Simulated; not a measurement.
# A series of single points on Si

System: Si (P6/mmm, 1 atom in the cell).
Method: DFT LDA, scalar-relativistic, plane waves, PAW, no spin polarisation.

The 5 runs differ only in the geometry, by a strain of the cell at fixed fractional positions. Against run 3, the strain is εxx = η and εyy = η. The structure derives from a Materials Project entry.

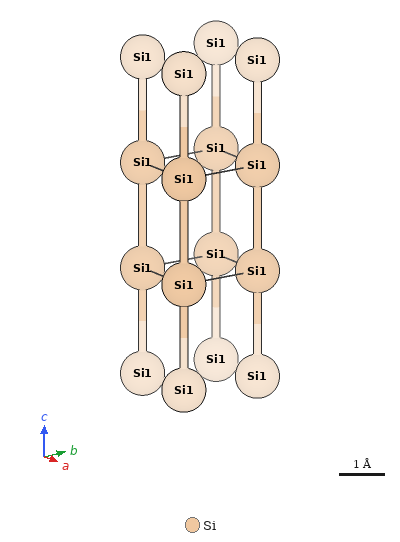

Figure 1. The structure of run 3 (ball-and-stick view of the cell of the calculation, seen slightly off an axis; neighbours outside the cell are drawn fainter; atoms are numbered from 1 in the order of the input).

**Input of run 3**
```yaml
crystal:
  lattice:
    - [2.6205428149, 0.0, 0.0]
    - [-1.3102714075, 2.2694566494, 0.0]
    - [0.0, 0.0, 2.4046955302]
  atoms:
    - { symbol: Si, position: [0.0, 0.0, 0.0] }
basis:
  ecutwfc: 420
kpoints:
  mp_grid: { grid: [24, 24, 20] }
hamiltonian:
  xc: lda
scf:
  occupations: { method: gaussian, width: 0.15 }
output:
  forces: true
  stress: true
  eigenvalues: true
```

Command:
```bash
dft run input.yaml --threads 1 --pin off --max-ram 2560MiB --backend cpu --events-out ev --progress --plain --runs-dir out
```

Lattice vectors (Å) and fractional positions of run 3:
```
   2.620543    0.000000    0.000000
  -1.310271    2.269457    0.000000
   0.000000    0.000000    2.404696
Si  0.000000  0.000000  0.000000
```

Run 2 differs from it as follows:
```diff
-    - [2.6205428149, 0.0, 0.0]
-    - [-1.3102714075, 2.2694566494, 0.0]
+    - [2.5550292445, 0.0, 0.0]
+    - [-1.2775146223, 2.2127202332, 0.0]
```

**Results, with one run withheld**

| run | strain parameter η (%) | free energy per atom, from the lowest run given (meV) | pressure (GPa) |
| --- | --- | --- | --- |
| 1 | −5.0000 | 82.45 | 18.13 |
| 2 | −2.5000 | ? | ? |
| 3 | 0.0000 | 0.00 | 2.58 |
| 4 | 2.5000 | 12.61 | −2.53 |
| 5 | 5.0000 | 50.07 | −6.36 |

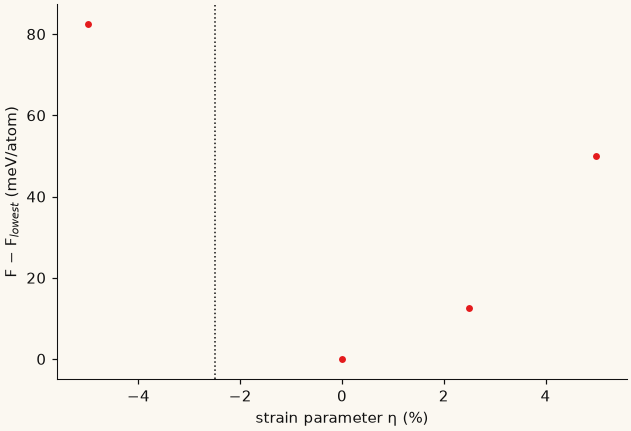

Figure 2. Free energy per atom of the runs given; the dotted line marks run 2.

Estimate the energy of run 2 from the others.

A quadratic polynomial in the coordinate, fitted to the 4 runs given, misses them by at most 2.41 meV per atom. With x = η − 0.6250, it reads F = 0.86986 + 0.12016 x + 2.5902 x² (meV per atom). At run 2 it gives 25.79 meV per atom, and the run itself gives 19.89. The fit has its minimum at η = 0.6018 %. So low a polynomial doesn't follow these energies more closely.

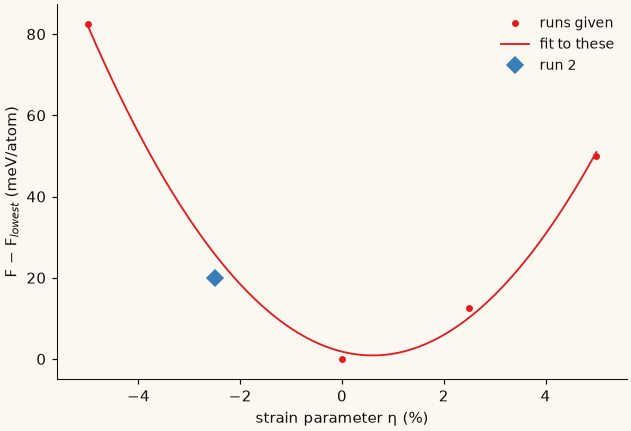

Figure 3. The fit and the withheld run.

**Output, shortened to warnings, some set-up lines, iterations and results (run 2)**
```
Basis set: ecut = 420 eV, 255 PW (Γ)
Symmetry: 24 space group operations
k-points: 671 of 11520
Initial density: superposition of atomic densities (neutral atoms: chi_scale 0, normalization atom), corrected by the library's trained network
[...]
SCF iter   1: F=—  HF=-608.403840 eV  |F-HF|=—  |Δ(HF+E_count)|=         —  Δρ=5.61e-3  dr2=3.90e-3  ethr=1.77e-3  ⟨swp⟩=5.1  Hψ=37822  notcnv=0
SCF iter   2: F=—  HF=-608.402281 eV  |F-HF|=—  |Δ(HF+E_count)|=   1.56e-3  Δρ=2.17e-3  dr2=5.27e-4  ethr=9.75e-5  ⟨swp⟩=1.0  Hψ=9395  notcnv=0
SCF iter   3: F=—  HF=-608.402035 eV  |F-HF|=—  |Δ(HF+E_count)|=   2.46e-4  Δρ=1.85e-4  dr2=1.83e-6  ethr=1.32e-5  ⟨swp⟩=2.0  Hψ=5292  notcnv=0
SCF iter   4: F=—  HF=-608.402035 eV  |F-HF|=—  |Δ(HF+E_count)|=   2.23e-7  Δρ=2.60e-5  dr2=5.17e-8  ethr=4.57e-8  ⟨swp⟩=2.0  Hψ=5304  notcnv=0
SCF iter   5: F=-608.402035 eV  HF=-608.402035 eV  |F-HF|=2.59e-10  |Δ(HF+E_count)|=  1.49e-10  Δρ=1.94e-6  dr2=5.23e-10  ethr=1.29e-9  ⟨swp⟩=1.6  Hψ=4578  notcnv=0
SCF iter   6: F=-608.402035 eV  HF=-608.402035 eV  |F-HF|=0.00e0  |Δ(HF+E_count)|=  1.70e-10  Δρ=4.71e-8  dr2=1.32e-13  ethr=1.31e-11  ⟨swp⟩=1.4  Hψ=12364  notcnv=0
SCF 1 converged in 6 iterations: F = -608.402035 eV  dr2 = 1.32e-13
SCF converged after 6 iterations
Free energy (F): -608.402035 eV
Harris-Foulkes:  -608.402035 eV  (|F-HF|=0.00e0)
Internal energy: -608.397565 eV  (E = F + TS)
E sigma→0 (E₀):  -608.399800 eV
Entropy (-TS):   -0.004470 eV (-4.470 meV/atom)
Fermi energy:    11.121010 eV
--- Per-component energies (eV) ---
  E_band       = 20.956394
  E_kinetic    = 43.454204
  E_local      = 0.708458  (includes V_loc(G=0)·N_el)
  E_nonlocal   = 26.958237
  E_hartree    = 0.922962
  E_xc         = -56.507124
  E_vxc        = -49.311892  (∫ρ·V_xc dr)
  E_paw        = -485.950159  (= ΣΔE_a)
  E_vpaw       = -2.698543  (= ΣTr[D̂ρ^β])
  E_aug_tail   = 0.000006  (compensation charges beyond the density's cutoff)
  E_ewald      = -138.068480
  E_core_change = 0.084331  (= ΣΔE_core)
  E_smearing   = -0.004470  (= −TS)
  E_closure    = 0.000000  (closes the sum)
  Σ components = -608.402035   (vs F -608.402035, Δ=0.00e0)
--- Forces (eV/Å), atoms counted from 1 ---
  atom   1  Si     0.00000000    -0.00000000     0.00000000
  max |Σ_I F_I| component: 9.86e-32 eV/Å
--- Stress (GPa, compression-positive) ---
        9.013507       0.000000       0.000000
        0.000000       9.013507       0.000000
        0.000000       0.000000       9.931497
  P = ⅓ Tr σ = 9.3195 GPa (93.195 kbar)
```

Timing: 5 timed runs behind this (LDA single point) needed 13 to 20 s of wall time each (median 14 s), on one thread of AMD EPYC (Zen 3). The hosts were shared, and the program was a development build.
